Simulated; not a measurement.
**Run report: Ti9O20 (charge +1), geometry relaxation (part 1 of 3)**

System: Ti9O20 (defect cell, 29 atoms in the cell, total charge +1).
Method: DFT PBE+U, scalar-relativistic, plane waves, PAW, Ueff = 4 eV on Ti d, spin-polarised.

The structure derives from a Materials Project entry. It belongs to a series of runs on one base structure; here: Ti vacancy (site a), charge +1, atoms relaxed at the host's cell, started again with a moment of 1 μB. Figures and captions count atoms from 1; the log counts them from 0 in places.

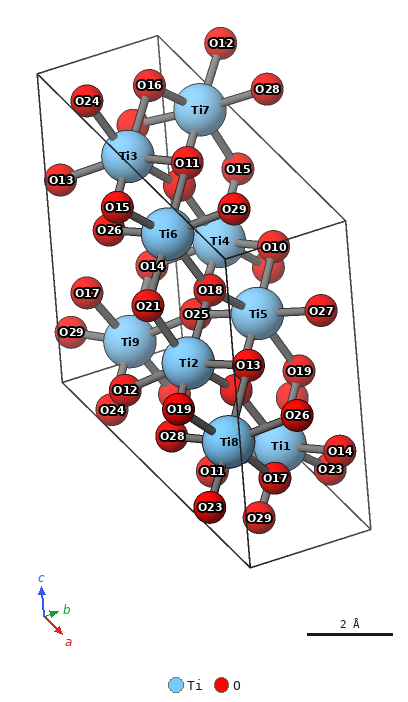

Figure 1. The input geometry (ball-and-stick view of the cell of the calculation, seen slightly off an axis; bonded neighbours outside the cell are drawn too; atoms are numbered from 1 in the order of the input). An atom can appear more than once, as a periodic image.

**Input**
```yaml
crystal:
  lattice:
    - [-5.7270011024, -1.9090003675, -4.8875564549]
    - [1.9090003675, -5.7270011024, 4.8875564549]
    - [-1.9090003675, 5.7270011024, 4.8875564549]
  atoms:
    - { symbol: Ti, position: [0.8002572299, 0.602893816, 0.2001035282] }
    - { symbol: Ti, position: [0.5972097121, 0.1973634138, 0.397106184] }
    - { symbol: Ti, position: [0.1997427701, 0.3998462983, 0.8026365862] }
    - { symbol: Ti, position: [0.4027902879, 0.7998964718, 0.6001537017] }
    - { symbol: Ti, position: [0.6939102042, 0.6539296115, 0.5590249119] }
    - { symbol: Ti, position: [0.5, 0.25, 0.75] }
    - { symbol: Ti, position: [0.3060897958, 0.8651147077, 0.9600194073] }
    - { symbol: Ti, position: [0.9050953004, 0.0399805927, 0.3460703885] }
    - { symbol: Ti, position: [0.0949046996, 0.4409750881, 0.1348852923] }
    - { symbol: O, position: [0.6844232326, 0.8409362523, 0.7471315351], spin: 0.167 }
    - { symbol: O, position: [0.5, 0.4562398369, 0.9562398369] }
    - { symbol: O, position: [0.3155767674, 0.0627083025, 0.1565130197], spin: 0.167 }
    - { symbol: O, position: [0.9015124976, 0.2562929723, 0.5650446943] }
    - { symbol: O, position: [0.0984875024, 0.6635321967, 0.3547804748] }
    - { symbol: O, position: [0.3957469265, 0.0073180329, 0.8044924451] }
    - { symbol: O, position: [0.2010867589, 0.6185177371, 0.00629666] }
    - { symbol: O, position: [0.0, 0.2583573263, 0.2583573263], spin: 0.167 }
    - { symbol: O, position: [0.6042530735, 0.4087455186, 0.6115711065] }
    - { symbol: O, position: [0.7989132411, 0.8052099011, 0.4174309782] }
    - { symbol: O, position: [0.691248278, 0.4349553057, 0.3364678033] }
    - { symbol: O, position: [0.5, 0.0437601631, 0.5437601631] }
    - { symbol: O, position: [0.308751722, 0.6452195252, 0.7437070277] }
    - { symbol: O, position: [0.9061952828, 0.8434869803, 0.1590637477], spin: 0.167 }
    - { symbol: O, position: [0.0938047172, 0.2528684649, 0.9372916975], spin: 0.167 }
    - { symbol: O, position: [0.3877789229, 0.5825690218, 0.3814822629] }
    - { symbol: O, position: [0.2028255879, 0.1955075549, 0.5912544814] }
    - { symbol: O, position: [0.0, 0.7416426737, 0.7416426737], spin: 0.167 }
    - { symbol: O, position: [0.6122210771, 0.99370334, 0.1947900989] }
    - { symbol: O, position: [0.7971744121, 0.3884288935, 0.9926819671] }
  host:
    lattice:
      - [-1.9090003675, 1.9090003675, 4.8875564549]
      - [1.9090003675, -1.9090003675, 4.8875564549]
      - [1.9090003675, 1.9090003675, -4.8875564549]
    atoms:
      - { symbol: Ti, position: [0.0, 0.0, 0.0] }
      - { symbol: Ti, position: [0.75, 0.25, 0.5] }
      - { symbol: O, position: [0.9552981746, 0.4552981746, 0.5] }
      - { symbol: O, position: [0.2052981746, 0.2052981746, 0.0] }
      - { symbol: O, position: [0.5447018254, 0.0447018254, 0.5] }
      - { symbol: O, position: [0.7947018254, 0.7947018254, 0.0] }
total_charge: 1
basis:
  ecutwfc: 420
  xc_grid: 2
kpoints:
  mp_grid: { grid: [2, 2, 2], shift: [0.5, 0.5, 0.5] }
hamiltonian:
  xc: pbe
  hubbard: { sites: [{ species: Ti, l: d, u_eff: 4.0 }] }
scf:
  occupations: { method: gaussian, width: 0.01 }
output:
  forces: true
  stress: false
  eigenvalues: true
  populations: true
  charged_corrections:
    defect_position: [0.0, 0.0, 0.0]
    epsilon: [[42.7313, 0.0, 0.0], [0.0, 42.7313, 0.0], [0.0, 0.0, 23.026]]
  write_density: true
  write_potential: true
  elf: true
  volumetric_format: npy
magnetization:
  spin_polarized: true
relax:
  adjacent_minimum: "off"
  f_tol: 0.025
  max_steps: 45
```

Machine: 4 threads of Intel Xeon (Sapphire Rapids), 32 GiB of memory available, shared host.

Launched with:
```bash
dft run input.yaml --threads 4 --pin off --max-ram 10240MiB --backend cpu --events-out ev --progress --plain --runs-dir out
```

**What the program printed**
```
Ti: projections on atomic orbitals take those of the free atom [Ne] 3s2 3p6 3d2 4s2, of charge +0.00 (hamiltonian.pseudopotentials.projection_atoms); the dataset's partial waves leave at most 4.1e-7 of an orbital's norm unspanned inside its sphere
O: projections on atomic orbitals take those of the free atom [He] 2s2 2p4, of charge +0.00 (hamiltonian.pseudopotentials.projection_atoms); the dataset's partial waves leave at most 1.9e-8 of an orbital's norm unspanned inside its sphere
Engine: dft, x86_64-unknown-linux-gnu
Pseudopotentials: kind: paw
Pseudopotential: Ti, paw, valence charge 12, recommended cutoff 420 eV (normal), Ti.paw
Pseudopotential: O, paw, valence charge 6, recommended cutoff 420 eV (normal), O.paw
Functional definition: PBE
  parameter kappa = 0.804
  parameter beta = 0.06672455060314922
  exchange = pbe_x(kappa = kappa, mu = beta*pi^2/3)
  correlation = pbe_c(beta = beta)
Crystal: 29 atoms, lattice volume = 356.233 Å³
Basis set: ecut = 420 eV, 6909 PW (Γ), exchange–correlation on 108×108×108 points (8 copies of the dense FFT grid, shifted against one another)
Bands: 144, of which v1, the nominal top of the filled ones, is band 114 counted from 1 (113 counted from 0)
Symmetry: 4 space group operations
Space group: I-4 (ITA 82), of the structure as read, at distance tolerance 7.1e-5 Å
Magnetic group: BNS 82.39 (UNI 699), of the structure as read, at distance tolerance 7.1e-5 Å
k-points: 3 of 8 (time reversal used)
Non-local potential: Ti, projectors of the file, l = 0: 3, l = 1: 2, l = 2: 3, l = 3: 1
Non-local potential: O, projectors of the file, l = 0: 2, l = 1: 2, l = 2: 1
PAW form: soft (Blöchl's): semilocal exchange-correlation on the pseudo side does not see the compensation charge
PAW one-centre angular grid: Ti, 590 points (default); XC on 64 Gauss nodes
PAW one-centre angular grid: O, 110 points (default); XC on 64 Gauss nodes
Initial density: superposition of atomic densities (chi_scale 0.1, normalization cell, long waves kept (reshape's long-wave potential 0.14 eV rms))
Starting moments: Σ|m| = 1.002 μB on 6 of 29 sites
Initial wavefunctions: pseudopotential atomic-orbital guess
Functional: x = pbe(κ = 0.804, μ = 0.2195149727645171), c = pbe(β = 0.06672455060314922)
SCF iter   1: F=—  HF=-33853.511112 eV  |F-HF|=—  |Δ(HF+E_count)|=         —  Δρ=6.81e-2 (↑4.55e-2 ↓6.81e-2)  dr2=5.48e1  dr2_m=1.75e0  M=3.000 μB ∫|m|=3.028 μB  β_m=0.30  ethr=3.10e-3  ⟨swp⟩=4.3  Hψ=3044  notcnv=0  defer=13
preconditioner: auto → Resta (q_TF=auto, 2.531 Å⁻¹)  ε∞=7.2  [insulator: Δε(μ)=0.026 eV  Ē_g=9.821 eV  σ=0.010 eV  W_gap=0.92  n_scr=86 (ndim 8)  ℏωp=24.5 eV  f_vac=0.013  D(μ)=9.89/eV (n_scr^D=62)  ε∞_Penn≈7.2]
spin=Collinear: Resta preconditioning applied to the charge; magnetization (m = ρ↑ − ρ↓) channel mixes plain (no charge-response kernel on spin).
SCF iter   2: F=—  HF=-33851.422941 eV  |F-HF|=—  |Δ(HF+E_count)|=    2.09e0  Δρ=5.16e-2 (↑3.77e-2 ↓5.16e-2)  dr2=3.01e1  dr2_m=2.49e-1  M=1.000 μB ∫|m|=1.205 μB  β_m=0.30  ethr=3.10e-3  ⟨swp⟩=2.0  Hψ=1498  notcnv=0  defer=146
SCF iter   3: F=—  HF=-33848.666867 eV  |F-HF|=—  |Δ(HF+E_count)|=    2.76e0  Δρ=2.41e-2 (↑2.06e-2 ↓2.41e-2)  dr2=6.70e0  dr2_m=2.12e-1  M=1.997 μB ∫|m|=2.171 μB  β_m=0.30  ethr=3.10e-3  ⟨swp⟩=2.0  Hψ=1203  notcnv=0  defer=154
SCF iter   4: F=—  HF=-33848.136059 eV  |F-HF|=—  |Δ(HF+E_count)|=   5.31e-1  Δρ=1.37e-2 (↑1.35e-2 ↓1.37e-2)  dr2=2.55e0  dr2_m=1.25e-1  M=2.500 μB ∫|m|=2.662 μB  β_m=1.00  ethr=2.95e-3  ⟨swp⟩=2.0  Hψ=935  notcnv=0  defer=150
SCF iter   5: F=—  HF=-33848.021521 eV  |F-HF|=—  |Δ(HF+E_count)|=   1.15e-1  Δρ=1.89e-2 (↑1.04e-2 ↓1.89e-2)  dr2=2.06e0  dr2_m=3.98e-1  M=4.213 μB ∫|m|=4.429 μB  β_m=1.00  ethr=1.12e-3  ⟨swp⟩=2.3  Hψ=1065  notcnv=0  defer=150
SCF iter   6: F=—  HF=-33848.083207 eV  |F-HF|=—  |Δ(HF+E_count)|=   6.17e-2  Δρ=9.44e-3 (↑7.38e-3 ↓9.44e-3)  dr2=1.88e-1  dr2_m=1.60e-1  M=5.000 μB ∫|m|=5.440 μB  β_m=0.30  ethr=9.06e-4  ⟨swp⟩=2.0  Hψ=1072  notcnv=0  defer=152
SCF iter   7: F=—  HF=-33848.242670 eV  |F-HF|=—  |Δ(HF+E_count)|=   1.59e-1  Δρ=7.02e-3 (↑5.80e-3 ↓7.02e-3)  dr2=9.73e-2  dr2_m=1.09e-1  M=5.000 μB ∫|m|=5.542 μB  β_m=0.30  ethr=8.30e-5  ⟨swp⟩=3.2  Hψ=1306  notcnv=0  defer=154
SCF iter   8: F=—  HF=-33848.337209 eV  |F-HF|=—  |Δ(HF+E_count)|=   9.45e-2  Δρ=4.65e-3 (↑4.65e-3 ↓4.58e-3)  dr2=2.36e-2  dr2_m=6.26e-2  M=5.000 μB ∫|m|=5.647 μB  β_m=0.30  ethr=4.28e-5  ⟨swp⟩=2.0  Hψ=1101  notcnv=0  defer=154
SCF iter   9: F=—  HF=-33848.391710 eV  |F-HF|=—  |Δ(HF+E_count)|=   5.45e-2  Δρ=3.75e-3 (↑3.75e-3 ↓3.69e-3)  dr2=6.57e-3  dr2_m=4.26e-2  M=5.000 μB ∫|m|=5.735 μB  β_m=0.30  ethr=1.04e-5  ⟨swp⟩=2.2  Hψ=1142  notcnv=0  defer=154
Mixer restart at iter 9: flushing history
spin-set hold released at iteration 9 (site moments contracting): the magnetisation degrees of freedom join the quasi-Newton model from the next iteration; the mixer history was flushed
SCF iter  10: F=—  HF=-33848.418816 eV  |F-HF|=—  |Δ(HF+E_count)|=   2.71e-2  Δρ=3.65e-3 (↑2.90e-3 ↓3.65e-3)  dr2=8.71e-3  dr2_m=3.30e-2  M=5.000 μB ∫|m|=5.808 μB  β_m=0.65  ethr=2.90e-6  ⟨swp⟩=2.2  Hψ=1215  notcnv=0  defer=154
SCF iter  11: F=—  HF=-33848.458863 eV  |F-HF|=—  |Δ(HF+E_count)|=   4.00e-2  Δρ=2.88e-3 (↑1.72e-3 ↓2.88e-3)  dr2=5.27e-2  dr2_m=8.07e-3  M=5.000 μB ∫|m|=5.977 μB  β_m=0.66  ethr=2.90e-6  ⟨swp⟩=3.3  Hψ=1270  notcnv=0  defer=154
SCF iter  12: F=—  HF=-33848.464747 eV  |F-HF|=—  |Δ(HF+E_count)|=   5.88e-3  Δρ=8.79e-4 (↑3.29e-4 ↓8.79e-4)  dr2=3.16e-3  dr2_m=5.89e-4  M=5.000 μB ∫|m|=6.141 μB  β_m=0.78  ethr=2.90e-6  ⟨swp⟩=2.3  Hψ=1257  notcnv=0  defer=154
SCF iter  13: F=—  HF=-33848.465718 eV  |F-HF|=—  |Δ(HF+E_count)|=   9.70e-4  Δρ=7.40e-4 (↑4.40e-4 ↓7.40e-4)  dr2=5.00e-3  dr2_m=1.88e-4  M=5.000 μB ∫|m|=6.167 μB  β_m=0.62  ethr=1.39e-6  ⟨swp⟩=2.5  Hψ=1259  notcnv=0  defer=151
SCF iter  14: F=—  HF=-33848.465194 eV  |F-HF|=—  |Δ(HF+E_count)|=   5.24e-4  Δρ=2.02e-4 (↑9.20e-5 ↓2.02e-4)  dr2=2.63e-4  dr2_m=3.39e-5  M=5.000 μB ∫|m|=6.178 μB  β_m=0.61  ethr=1.39e-6  ⟨swp⟩=2.0  Hψ=1136  notcnv=0  defer=151
SCF iter  15: F=—  HF=-33848.465198 eV  |F-HF|=—  |Δ(HF+E_count)|=   3.95e-6  Δρ=8.91e-5 (↑6.28e-5 ↓8.91e-5)  dr2=6.04e-5  dr2_m=5.52e-6  M=5.000 μB ∫|m|=6.181 μB  β_m=0.63  ethr=1.16e-7  ⟨swp⟩=2.0  Hψ=1078  notcnv=0  defer=151
SCF iter  16: F=—  HF=-33848.465205 eV  |F-HF|=—  |Δ(HF+E_count)|=   7.09e-6  Δρ=5.03e-5 (↑2.14e-5 ↓5.03e-5)  dr2=1.79e-5  dr2_m=1.92e-6  M=5.000 μB ∫|m|=6.184 μB  β_m=0.67  ethr=2.66e-8  ⟨swp⟩=2.0  Hψ=1091  notcnv=0  defer=151
SCF iter  17: F=-33848.465205 eV  HF=-33848.465208 eV  |F-HF|=2.61e-6  |Δ(HF+E_count)|=   2.87e-6  Δρ=2.79e-5 (↑1.60e-5 ↓2.79e-5)  dr2=6.18e-6  dr2_m=4.05e-7  M=5.000 μB ∫|m|=6.186 μB  ethr=6.88e-9  ⟨swp⟩=16.3  Hψ=7198  notcnv=0
SCF 1 converged in 17 iterations: F = -33848.465205 eV  dr2 = 6.18e-6
  Residual-converged pass: ⟨swp⟩=1.0  Hψ=888  notcnv=0  max |occ|·‖R‖ = 7.0e-9 eV (tolerance 1.0e-8 eV)  dr2=6.18e-6  dr2_m=4.05e-7  dr2_onsite=3.71e-7  max |Δocc| = 7.8e-11
  greatest PAW one-centre occupation: 0.999 electrons in one spin orbital (limit 2), on the Ti atom at site 8 (counted from 0), in its partial waves of l = 0
relax step   1: F+E_penalty+E_count = -33848.46520493 eV  Δ(F+E_penalty+E_count) = +0.000e0 eV  max|allowed force component| = 5.610e-3 eV/Å  Δτ_max = 0.0000 Å  (17 SCF iters, dr2 threshold 1.56e-5 eV, accepted)
Initial density: handed on by an earlier stage of this run
Starting moments: Σ|m| = 1.002 μB on 6 of 29 sites; this step starts from the density that it was given
Initial wavefunctions: those handed on with the density
iter 1 solved again at ethr=2.72e-9 eV; its pass at ethr=3.10e-3 eV (dr2=6.18e-6 eV) is discarded
SCF iter   1: F=—  HF=-33848.465208 eV  |F-HF|=—  |Δ(HF+E_count)|=         —  Δρ=2.79e-5 (↑1.60e-5 ↓2.79e-5)  dr2=6.18e-6  dr2_m=4.05e-7  M=5.000 μB ∫|m|=6.186 μB  β_m=0.30  ethr=2.72e-9  ⟨swp⟩=1.0  Hψ=2040  notcnv=0
preconditioner: auto → Resta (q_TF=auto, 2.531 Å⁻¹)  ε∞=7.3  [insulator: Δε(μ)=0.066 eV  Ē_g=9.737 eV  σ=0.010 eV  W_gap=1.00  n_scr=86 (ndim 8)  ℏωp=24.5 eV  f_vac=0.127  D(μ)=0.00/eV (n_scr^D=0)  ε∞_Penn≈7.3]
spin=Collinear: Resta preconditioning applied to the charge; magnetization (m = ρ↑ − ρ↓) channel mixes plain (no charge-response kernel on spin).
SCF iter   2: F=—  HF=-33848.465207 eV  |F-HF|=—  |Δ(HF+E_count)|=   9.95e-8  Δρ=1.15e-5 (↑8.70e-6 ↓1.15e-5)  dr2=1.19e-6  dr2_m=1.18e-7  M=5.000 μB ∫|m|=6.186 μB  β_m=0.34  ethr=2.72e-9  ⟨swp⟩=2.0  Hψ=1045  notcnv=0
SCF iter   3: F=—  HF=-33848.465208 eV  |F-HF|=—  |Δ(HF+E_count)|=   4.45e-7  Δρ=9.79e-6 (↑6.28e-6 ↓9.79e-6)  dr2=8.37e-7  dr2_m=8.40e-8  M=5.000 μB ∫|m|=6.186 μB  β_m=0.67  ethr=5.24e-10  ⟨swp⟩=1.0  Hψ=717  notcnv=0
SCF iter   4: F=—  HF=-33848.465209 eV  |F-HF|=—  |Δ(HF+E_count)|=   8.23e-7  Δρ=1.50e-5 (↑5.15e-6 ↓1.50e-5)  dr2=1.63e-6  dr2_m=1.16e-7  M=5.000 μB ∫|m|=6.186 μB  β_m=0.54  ethr=3.69e-10  ⟨swp⟩=2.0  Hψ=1137  notcnv=0
iter 5 did not close the SCF: its close was put off for a magnetic moment that had not settled (scf_convergence_deferred on its scf_iter line)
SCF iter   5: F=-33848.465209 eV  HF=-33848.465209 eV  |F-HF|=3.95e-8  |Δ(HF+E_count)|=   9.09e-8  Δρ=3.58e-6 (↑1.49e-6 ↓3.58e-6)  dr2=8.12e-8  dr2_m=8.54e-9  M=5.000 μB ∫|m|=6.186 μB  β_m=0.48  ethr=4.41e-11  ⟨swp⟩=6.7  Hψ=5229  notcnv=0
SCF iter   6: F=-33848.465209 eV  HF=-33848.465209 eV  |F-HF|=8.69e-9  |Δ(HF+E_count)|=   1.99e-9  Δρ=1.19e-6 (↑1.19e-6 ↓1.10e-6)  dr2=1.32e-8  dr2_m=1.66e-9  M=5.000 μB ∫|m|=6.186 μB  ethr=3.58e-11  ⟨swp⟩=5.5  Hψ=4319  notcnv=0
SCF 2 converged in 6 iterations: F = -33848.465209 eV  dr2 = 1.32e-8
relax step   2: F+E_penalty+E_count = -33848.46520881 eV  Δ(F+E_penalty+E_count) = -3.880e-6 eV  max|allowed force component| = 5.737e-3 eV/Å  Δτ_max = 0.0000 Å  (6 SCF iters, accepted)
```

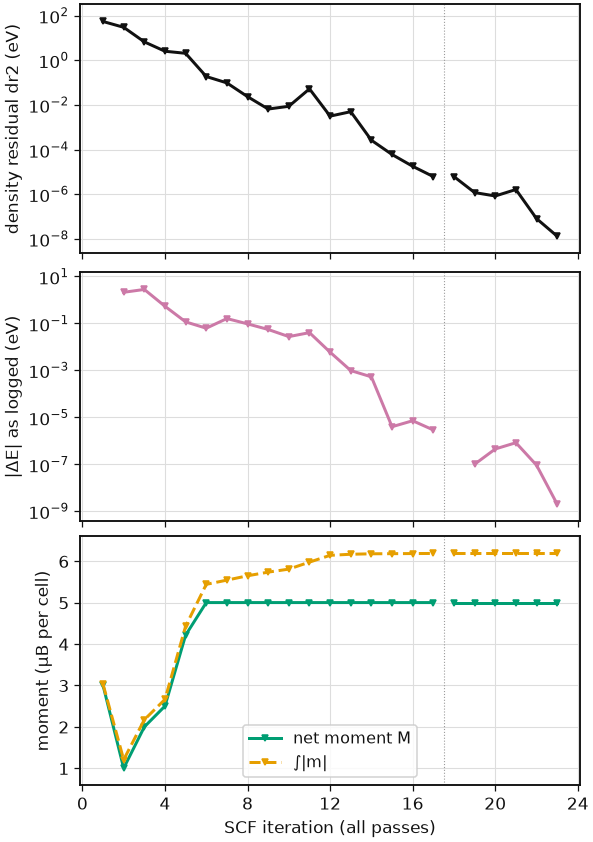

Figure 2. Convergence of the self-consistent field: density residual dr2, size of the energy change and magnetic moment against the SCF iteration. The dotted lines part the SCF passes of the relaxation: geometry steps, rejected trials and re-solves on a re-selected basis. The passes take 17 and 6 iterations. The net moment goes from 3.0 to 5.0 μB per cell, with excursions between 1.0 and 5.0 on the way.

The PBE+U relaxation behind this (29 atoms in its input) needed 22 s (wall time) on 4 threads of Intel Xeon Platinum 8488C (Sapphire Rapids). The machine was shared, so the time is rough. The program was a development build.
